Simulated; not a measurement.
## Run report: BiBrO, geometry relaxation (part 1 of 2)

- system: BiBrO (P4/nmm, 6 atoms in the cell)
- method: DFT r2SCAN, scalar-relativistic, plane waves, PAW, no spin polarisation

The structure derives from an entry of the Crystallography Open Database. It belongs to a series of runs on one base structure; here: volume × 0.88, shape and atoms relaxed. Figures and captions count atoms from 1; the log counts them from 0 in places.

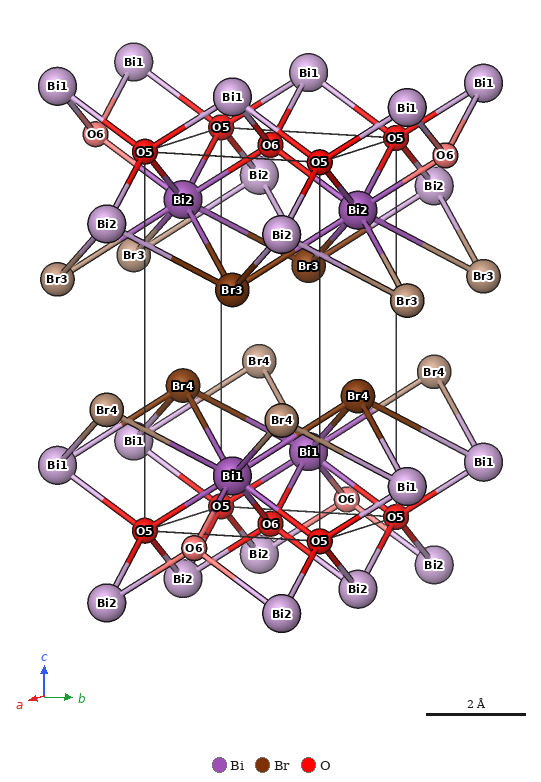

*The structure as given in the input (ball-and-stick view of the cell of the calculation, seen slightly off an axis; neighbours outside the cell are drawn fainter; atoms are numbered from 1 in the order of the input). An atom can appear more than once, as a periodic image.*

## The input
```yaml
crystal:
  lattice:
    - [3.8633656036, 0.0, 0.0]
    - [0.0, 3.8633656036, 0.0]
    - [0.0, 0.0, 7.7488956689]
  atoms:
    - { symbol: Bi, position: [0.0, 0.5, 0.1585118955] }
    - { symbol: Bi, position: [0.5, 0.0, 0.8414881045] }
    - { symbol: Br, position: [0.0, 0.5, 0.6491526299] }
    - { symbol: Br, position: [0.5, 0.0, 0.3508473701] }
    - { symbol: O, position: [0.0, 0.0, 0.0] }
    - { symbol: O, position: [0.5, 0.5, 0.0] }
basis:
  ecutwfc: 500
kpoints:
  mp_grid: { grid: [6, 6, 4] }
hamiltonian:
  xc: r2scan
scf:
  occupations: { method: gaussian, width: 0.02 }
output:
  forces: true
  stress: true
  eigenvalues: true
  write_density: true
  write_potential: true
  elf: true
  volumetric_format: npy
relax:
  adjacent_minimum: "off"
  f_tol: 0.01
  max_steps: 30
  cell: { stress_tol: 0.1, fix: [volume] }
```

Run on 2 threads of AMD EPYC (Zen 3), 189 GiB of memory available, shared host.

Launch command:
```bash
dft run input.yaml --threads 2 --pin off --max-ram 5120MiB --backend cpu --events-out ev --progress --plain --runs-dir out
```

## The program's output
```
Engine: dft, x86_64-unknown-linux-gnu
Pseudopotentials: kind: paw
Pseudopotential: Bi, paw, valence charge 15, recommended cutoff 500 eV (meta_gga), Bi.paw
Pseudopotential: Br, paw, valence charge 7, recommended cutoff 500 eV (meta_gga), Br.paw
Pseudopotential: O, paw, valence charge 6, recommended cutoff 500 eV (meta_gga), O.paw
Functional definition: r2SCAN
  parameter k0 = 0.174
  parameter k1 = 0.065
  parameter a1 = 4.9479
  exchange = r2scan_x(k0 = k0, k1 = k1, a1 = a1)
  correlation = r2scan_c
Crystal: 6 atoms, lattice volume = 115.657 Å³
Basis set: ecut = 500 eV, 2881 PW (Γ), exchange–correlation on 120×120×240 points (64 copies of the dense FFT grid, shifted against one another)
Bands: 34, of which v1, the nominal top of the filled ones, is band 28 counted from 1 (27 counted from 0)
Symmetry: 16 space group operations
Space group: P4/nmm (ITA 129), of the structure as read, at distance tolerance 4.9e-5 Å
k-points: 30 of 144
Non-local potential: Bi, projectors of the file, l = 0: 2, l = 1: 2, l = 2: 2, l = 3: 2
Non-local potential: Br, projectors of the file, l = 0: 2, l = 1: 2, l = 2: 2
Non-local potential: O, projectors of the file, l = 0: 2, l = 1: 2, l = 2: 1
PAW form: soft (Blöchl's): semilocal exchange-correlation on the pseudo side does not see the compensation charge
PAW frozen core: Bi, regenerated for the run's functional (the file was generated under x = pbe(κ = 0.804, μ = 0.2195149727645171), c = pbe(β = 0.06672455060314922))
PAW frozen core: Br, regenerated for the run's functional (the file was generated under x = pbe(κ = 0.804, μ = 0.2195149727645171), c = pbe(β = 0.06672455060314922))
PAW frozen core: O, regenerated for the run's functional (the file was generated under x = pbe(κ = 0.804, μ = 0.2195149727645171), c = pbe(β = 0.06672455060314922))
PAW one-centre angular grid: Bi, 590 points (default); XC on 160 Gauss nodes
PAW one-centre angular grid: Br, 302 points (default); XC on 160 Gauss nodes
PAW one-centre angular grid: O, 302 points (default); XC on 160 Gauss nodes
Initial density: superposition of atomic densities (neutral atoms: chi_scale 0, normalization atom), corrected by the library's trained network
Initial wavefunctions: pseudopotential atomic-orbital guess
Functional: x = r2scan, c = r2scan; τ floored in thin density (d = 2e-4 eV/Å³)
SCF iter   1: F=—  HF=-31546.938747 eV  |F-HF|=—  |Δ(HF+E_count)|=         —  Δρ=6.47e-3  dr2=5.54e-2  dr2_τ=1.35e-1  ethr=1.77e-3  ⟨swp⟩=7.3  Hψ=4702  notcnv=0
preconditioner: auto → Resta (q_TF=auto, 2.418 Å⁻¹)  ε∞=3.1  [insulator: Δε(μ)=2.605 eV  Ē_g=17.688 eV  σ=0.020 eV  W_gap=1.00  n_scr=28 (ndim 8)  ℏωp=25.8 eV  f_vac=0.000  D(μ)=0.00/eV (n_scr^D=0)  ε∞_Penn≈3.1]
SCF iter   2: F=—  HF=-31547.026106 eV  |F-HF|=—  |Δ(HF+E_count)|=   8.74e-2  Δρ=3.64e-3  dr2=1.11e-2  dr2_τ=1.09e-3  ethr=9.89e-5  ⟨swp⟩=2.1  Hψ=1929  notcnv=0  defer=55
SCF iter   3: F=—  HF=-31547.026590 eV  |F-HF|=—  |Δ(HF+E_count)|=   4.85e-4  Δρ=8.69e-4  dr2=7.82e-4  dr2_τ=1.14e-4  ethr=1.97e-5  ⟨swp⟩=2.6  Hψ=1668  notcnv=0  defer=55
SCF iter   4: F=—  HF=-31547.026716 eV  |F-HF|=—  |Δ(HF+E_count)|=   1.25e-4  Δρ=3.76e-4  dr2=1.70e-4  dr2_τ=1.59e-5  ethr=1.40e-6  ⟨swp⟩=2.2  Hψ=1498  notcnv=0  defer=55
SCF iter   5: F=—  HF=-31547.026703 eV  |F-HF|=—  |Δ(HF+E_count)|=   1.21e-5  Δρ=1.04e-4  dr2=9.57e-6  dr2_τ=8.11e-7  ethr=3.04e-7  ⟨swp⟩=2.4  Hψ=1350  notcnv=0  defer=55
SCF iter   6: F=—  HF=-31547.026714 eV  |F-HF|=—  |Δ(HF+E_count)|=   1.03e-5  Δρ=1.83e-5  dr2=2.55e-7  dr2_τ=3.60e-8  ethr=1.71e-8  ⟨swp⟩=2.6  Hψ=1524  notcnv=0  defer=55
SCF iter   7: F=-31547.026714 eV  HF=-31547.026714 eV  |F-HF|=7.40e-9  |Δ(HF+E_count)|=   1.90e-7  Δρ=3.94e-6  dr2=1.21e-8  dr2_τ=1.10e-9  ethr=1.79e-10  ⟨swp⟩=15.4  Hψ=8747  notcnv=0
SCF 1 converged in 7 iterations: F = -31547.026714 eV  dr2 = 1.21e-8
  greatest PAW one-centre occupation: 0.990 electrons in one spin orbital (limit 2), on the Bi atom at site 1 (counted from 0), in its partial waves of l = 2
relax step   1: F+E_penalty+E_count = -31547.02671395 eV  Δ(F+E_penalty+E_count) = +0.000e0 eV  max|allowed force component| = 4.175e-1 eV/Å  Δτ_max = 0.0000 Å  P = +7.042 GPa  Ω = 115.657 Å³  fix = [volume]  reactions: volume +7.042 GPa  (7 SCF iters, dr2 threshold 1.00e-7 eV, accepted)
Basis set: ecut = 500 eV, 2899 PW (Γ), exchange–correlation on 120×120×240 points (64 copies of the dense FFT grid, shifted against one another)
Initial density: handed on by an earlier stage of this run
Initial wavefunctions: those handed on with the density
iter 1 solved again at ethr=3.51e-5 eV; its pass at ethr=3.10e-3 eV (dr2=1.97e-2 eV) is discarded
SCF iter   1: F=—  HF=-31546.951697 eV  |F-HF|=—  |Δ(HF+E_count)|=         —  Δρ=4.83e-3  dr2=1.91e-2  dr2_τ=1.79e-1  ethr=3.51e-5  ⟨swp⟩=2.0  Hψ=5604  notcnv=0
preconditioner: auto → Resta (q_TF=auto, 2.418 Å⁻¹)  ε∞=3.2  [insulator: Δε(μ)=2.650 eV  Ē_g=17.520 eV  σ=0.020 eV  W_gap=1.00  n_scr=28 (ndim 8)  ℏωp=25.8 eV  f_vac=0.000  D(μ)=0.00/eV (n_scr^D=0)  ε∞_Penn≈3.2]
SCF iter   2: F=—  HF=-31547.039395 eV  |F-HF|=—  |Δ(HF+E_count)|=   8.77e-2  Δρ=1.86e-3  dr2=5.07e-3  dr2_τ=1.63e-4  ethr=3.41e-5  ⟨swp⟩=3.0  Hψ=2220  notcnv=0
SCF iter   3: F=—  HF=-31547.039225 eV  |F-HF|=—  |Δ(HF+E_count)|=   1.70e-4  Δρ=1.24e-3  dr2=1.27e-3  dr2_τ=9.13e-5  ethr=9.05e-6  ⟨swp⟩=2.0  Hψ=1255  notcnv=0
SCF iter   4: F=—  HF=-31547.039685 eV  |F-HF|=—  |Δ(HF+E_count)|=   4.60e-4  Δρ=7.86e-4  dr2=7.07e-4  dr2_τ=6.26e-5  ethr=2.27e-6  ⟨swp⟩=2.0  Hψ=1740  notcnv=0
SCF iter   5: F=—  HF=-31547.039633 eV  |F-HF|=—  |Δ(HF+E_count)|=   5.18e-5  Δρ=2.21e-4  dr2=4.56e-5  dr2_τ=2.32e-6  ethr=1.26e-6  ⟨swp⟩=2.2  Hψ=1367  notcnv=0
SCF iter   6: F=—  HF=-31547.039669 eV  |F-HF|=—  |Δ(HF+E_count)|=   3.59e-5  Δρ=8.25e-5  dr2=9.33e-6  dr2_τ=1.43e-7  ethr=8.14e-8  ⟨swp⟩=2.7  Hψ=1980  notcnv=0
SCF iter   7: F=-31547.039669 eV  HF=-31547.039669 eV  |F-HF|=2.98e-8  |Δ(HF+E_count)|=   9.84e-8  Δρ=9.10e-6  dr2=9.27e-8  dr2_τ=7.76e-9  ethr=1.07e-9  ⟨swp⟩=10.0  Hψ=8904  notcnv=0
SCF 2 converged in 7 iterations: F = -31547.039669 eV  dr2 = 9.27e-8
relax step   2: F+E_penalty+E_count = -31547.03966894 eV  Δ(F+E_penalty+E_count) = -1.295e-2 eV  max|allowed force component| = 3.479e-1 eV/Å  Δτ_max = 0.0522 Å  P = +4.729 GPa  Ω = 115.657 Å³  energy of the carried Pulay correction = -6.503e-18 eV  fix = [volume]  reactions: volume +4.729 GPa  (7 SCF iters, dr2 threshold 6.00e-7 eV, accepted)
Basis set: ecut = 500 eV, 2923 PW (Γ), exchange–correlation on 120×120×240 points (64 copies of the dense FFT grid, shifted against one another)
iter 1 solved again at ethr=5.15e-6 eV; its pass at ethr=3.10e-3 eV (dr2=2.89e-3 eV) is discarded
SCF iter   1: F=—  HF=-31547.034639 eV  |F-HF|=—  |Δ(HF+E_count)|=         —  Δρ=1.94e-3  dr2=2.91e-3  dr2_τ=1.96e-2  ethr=5.15e-6  ⟨swp⟩=2.3  Hψ=5565  notcnv=0
preconditioner: auto → Resta (q_TF=auto, 2.418 Å⁻¹)  ε∞=3.2  [insulator: Δε(μ)=2.575 eV  Ē_g=17.563 eV  σ=0.020 eV  W_gap=1.00  n_scr=28 (ndim 8)  ℏωp=25.8 eV  f_vac=0.000  D(μ)=0.00/eV (n_scr^D=0)  ε∞_Penn≈3.2]
SCF iter   2: F=—  HF=-31547.048797 eV  |F-HF|=—  |Δ(HF+E_count)|=   1.42e-2  Δρ=8.03e-4  dr2=8.71e-4  dr2_τ=2.57e-5  ethr=5.15e-6  ⟨swp⟩=2.2  Hψ=2060  notcnv=0
SCF iter   3: F=—  HF=-31547.048746 eV  |F-HF|=—  |Δ(HF+E_count)|=   5.09e-5  Δρ=4.79e-4  dr2=1.99e-4  dr2_τ=1.33e-5  ethr=1.56e-6  ⟨swp⟩=1.6  Hψ=1132  notcnv=0
SCF iter   4: F=—  HF=-31547.048794 eV  |F-HF|=—  |Δ(HF+E_count)|=   4.80e-5  Δρ=2.76e-4  dr2=1.15e-4  dr2_τ=8.55e-6  ethr=3.55e-7  ⟨swp⟩=2.0  Hψ=1554  notcnv=0
SCF iter   5: F=—  HF=-31547.048783 eV  |F-HF|=—  |Δ(HF+E_count)|=   1.12e-5  Δρ=7.32e-5  dr2=4.58e-6  dr2_τ=7.36e-7  ethr=2.06e-7  ⟨swp⟩=2.2  Hψ=1343  notcnv=0
SCF iter   6: F=—  HF=-31547.048784 eV  |F-HF|=—  |Δ(HF+E_count)|=   1.41e-6  Δρ=2.77e-5  dr2=8.79e-7  dr2_τ=1.94e-8  ethr=8.18e-9  ⟨swp⟩=2.4  Hψ=1641  notcnv=0
SCF iter   7: F=-31547.048784 eV  HF=-31547.048784 eV  |F-HF|=1.14e-8  |Δ(HF+E_count)|=   1.52e-7  Δρ=4.93e-6  dr2=3.12e-8  dr2_τ=8.45e-10  ethr=1.07e-9  ⟨swp⟩=11.2  Hψ=8629  notcnv=0
SCF 3 converged in 7 iterations: F = -31547.048784 eV  dr2 = 3.12e-8
relax step   3: F+E_penalty+E_count = -31547.04878429 eV  Δ(F+E_penalty+E_count) = -9.115e-3 eV  max|allowed force component| = 1.819e-2 eV/Å  Δτ_max = 0.0165 Å  P = +5.233 GPa  Ω = 115.657 Å³  energy of the carried Pulay correction = +1.301e-17 eV  fix = [volume]  reactions: volume +5.233 GPa  (7 SCF iters, dr2 threshold 6.00e-7 eV, accepted)
iter 1 solved again at ethr=2.19e-8 eV; its pass at ethr=3.10e-3 eV (dr2=1.22e-5 eV) is discarded
SCF iter   1: F=—  HF=-31547.048734 eV  |F-HF|=—  |Δ(HF+E_count)|=         —  Δρ=1.01e-4  dr2=1.25e-5  dr2_τ=2.99e-4  ethr=2.19e-8  ⟨swp⟩=3.0  Hψ=5280  notcnv=0
preconditioner: auto → Resta (q_TF=auto, 2.418 Å⁻¹)  ε∞=3.2  [insulator: Δε(μ)=2.581 eV  Ē_g=17.565 eV  σ=0.020 eV  W_gap=1.00  n_scr=28 (ndim 8)  ℏωp=25.8 eV  f_vac=0.000  D(μ)=0.00/eV (n_scr^D=0)  ε∞_Penn≈3.2]
SCF iter   2: F=—  HF=-31547.048828 eV  |F-HF|=—  |Δ(HF+E_count)|=   9.39e-5  Δρ=5.55e-5  dr2=3.11e-6  dr2_τ=1.44e-7  ethr=2.19e-8  ⟨swp⟩=2.0  Hψ=1560  notcnv=0
SCF iter   3: F=—  HF=-31547.048828 eV  |F-HF|=—  |Δ(HF+E_count)|=   2.14e-8  Δρ=3.17e-5  dr2=1.11e-6  dr2_τ=1.69e-7  ethr=5.55e-9  ⟨swp⟩=2.0  Hψ=1560  notcnv=0
SCF iter   4: F=—  HF=-31547.048828 eV  |F-HF|=—  |Δ(HF+E_count)|=   6.55e-8  Δρ=8.35e-6  dr2=9.29e-8  dr2_τ=7.47e-9  ethr=1.98e-9  ⟨swp⟩=2.0  Hψ=1414  notcnv=0
SCF iter   5: F=-31547.048828 eV  HF=-31547.048828 eV  |F-HF|=9.49e-9  |Δ(HF+E_count)|=   5.37e-8  Δρ=3.88e-6  dr2=1.17e-8  dr2_τ=8.44e-10  ethr=3.69e-11  ⟨swp⟩=9.3  Hψ=6972  notcnv=0
SCF 4 converged in 5 iterations: F = -31547.048828 eV  dr2 = 1.17e-8
relax step   4: F+E_penalty+E_count = -31547.04882775 eV  Δ(F+E_penalty+E_count) = -4.346e-5 eV  max|allowed force component| = 1.035e-2 eV/Å  Δτ_max = 0.0045 Å  P = +5.250 GPa  Ω = 115.657 Å³  energy of the carried Pulay correction = +1.301e-17 eV  fix = [volume]  reactions: volume +5.250 GPa  (5 SCF iters, dr2 threshold 2.07e-8 eV, accepted)
iter 1 solved again at ethr=4.26e-9 eV; its pass at ethr=3.10e-3 eV (dr2=2.38e-6 eV) is discarded
SCF iter   1: F=—  HF=-31547.048833 eV  |F-HF|=—  |Δ(HF+E_count)|=         —  Δρ=3.99e-5  dr2=2.31e-6  dr2_τ=3.96e-5  ethr=4.26e-9  ⟨swp⟩=3.1  Hψ=4780  notcnv=0
preconditioner: auto → Resta (q_TF=auto, 2.418 Å⁻¹)  ε∞=3.2  [insulator: Δε(μ)=2.583 eV  Ē_g=17.564 eV  σ=0.020 eV  W_gap=1.00  n_scr=28 (ndim 8)  ℏωp=25.8 eV  f_vac=0.000  D(μ)=0.00/eV (n_scr^D=0)  ε∞_Penn≈3.2]
SCF iter   2: F=—  HF=-31547.048846 eV  |F-HF|=—  |Δ(HF+E_count)|=   1.26e-5  Δρ=2.12e-5  dr2=4.29e-7  dr2_τ=3.05e-8  ethr=4.13e-9  ⟨swp⟩=2.0  Hψ=1510  notcnv=0
SCF iter   3: F=—  HF=-31547.048846 eV  |F-HF|=—  |Δ(HF+E_count)|=   4.04e-8  Δρ=9.98e-6  dr2=1.19e-7  dr2_τ=1.88e-8  ethr=7.66e-10  ⟨swp⟩=2.0  Hψ=1560  notcnv=0
SCF iter   4: F=—  HF=-31547.048846 eV  |F-HF|=—  |Δ(HF+E_count)|=   1.06e-8  Δρ=3.21e-6  dr2=1.10e-8  dr2_τ=9.65e-10  ethr=2.13e-10  ⟨swp⟩=2.1  Hψ=1349  notcnv=0
SCF iter   5: F=-31547.048846 eV  HF=-31547.048846 eV  |F-HF|=6.91e-10  |Δ(HF+E_count)|=   3.37e-9  Δρ=1.19e-6  dr2=1.10e-9  dr2_τ=8.82e-11  ethr=1.20e-11  ⟨swp⟩=8.5  Hψ=6362  notcnv=0
SCF 5 converged in 5 iterations: F = -31547.048846 eV  dr2 = 1.10e-9
relax step   5: F+E_penalty+E_count = -31547.04884591 eV  Δ(F+E_penalty+E_count) = -1.816e-5 eV  max|allowed force component| = 9.697e-5 eV/Å  Δτ_max = 0.0016 Å  P = +5.243 GPa  Ω = 115.657 Å³  energy of the carried Pulay correction = +1.301e-17 eV  fix = [volume]  reactions: volume +5.243 GPa  (5 SCF iters, dr2 threshold 6.69e-9 eV, accepted)
Initial wavefunctions: pseudopotential atomic-orbital guess (no wavefunctions were taken with the density)
iter 1 solved again at ethr=2.74e-7 eV; its pass at ethr=3.10e-3 eV (dr2=1.53e-4 eV) is discarded
SCF iter   1: F=—  HF=-31547.048400 eV  |F-HF|=—  |Δ(HF+E_count)|=         —  Δρ=2.35e-4  dr2=1.23e-6  dr2_τ=7.95e-7  ethr=2.74e-7  ⟨swp⟩=4.3  Hψ=8132  notcnv=0
SCF iter   2: F=—  HF=-31547.048763 eV  |F-HF|=—  |Δ(HF+E_count)|=   3.63e-4  Δρ=1.19e-4  dr2=3.11e-7  dr2_τ=7.45e-6  ethr=2.20e-9  ⟨swp⟩=2.4  Hψ=1762  notcnv=0
SCF iter   3: F=—  HF=-31547.048870 eV  |F-HF|=—  |Δ(HF+E_count)|=   1.07e-4  Δρ=1.93e-6  dr2=2.28e-9  dr2_τ=7.52e-10  ethr=5.56e-10  ⟨swp⟩=2.2  Hψ=1610  notcnv=0
SCF iter   4: F=—  HF=-31547.048870 eV  |F-HF|=—  |Δ(HF+E_count)|=   1.03e-8  Δρ=1.01e-6  dr2=1.05e-9  dr2_τ=1.17e-10  ethr=1.00e-12  ⟨swp⟩=9.6  Hψ=6984  notcnv=0
SCF iter   5: F=-31547.048870 eV  HF=-31547.048870 eV  |F-HF|=3.27e-11  |Δ(HF+E_count)|=  6.40e-10  Δρ=3.08e-7  dr2=7.57e-11  dr2_τ=1.39e-11  ethr=1.00e-12  ⟨swp⟩=5.4  Hψ=5965  notcnv=0
SCF 6 converged in 5 iterations: F = -31547.048870 eV  dr2 = 7.57e-11
relax step   6: F+E_penalty+E_count = -31547.04887049 eV  Δ(F+E_penalty+E_count) = -2.458e-5 eV  max|allowed force component| = 8.821e-5 eV/Å  Δτ_max = 0.0000 Å  P = +5.242 GPa  Ω = 115.657 Å³  fix = [volume]  reactions: volume +5.242 GPa  stress off target by 3.43e-3 GPa on what of the cell is left free  SCF on the basis re-selected at this cell (its energy is not comparable with the rows above)  (5 SCF iters)
```

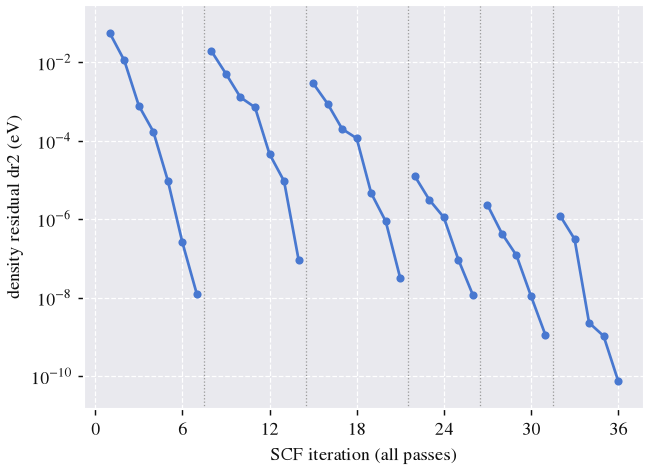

*Convergence of the self-consistent field: density residual dr2 against the SCF iteration. The dotted lines part the SCF passes of the relaxation: geometry steps, rejected trials and re-solves on a re-selected basis.*

The 6 passes take 5 to 7 iterations each, 36 in all.
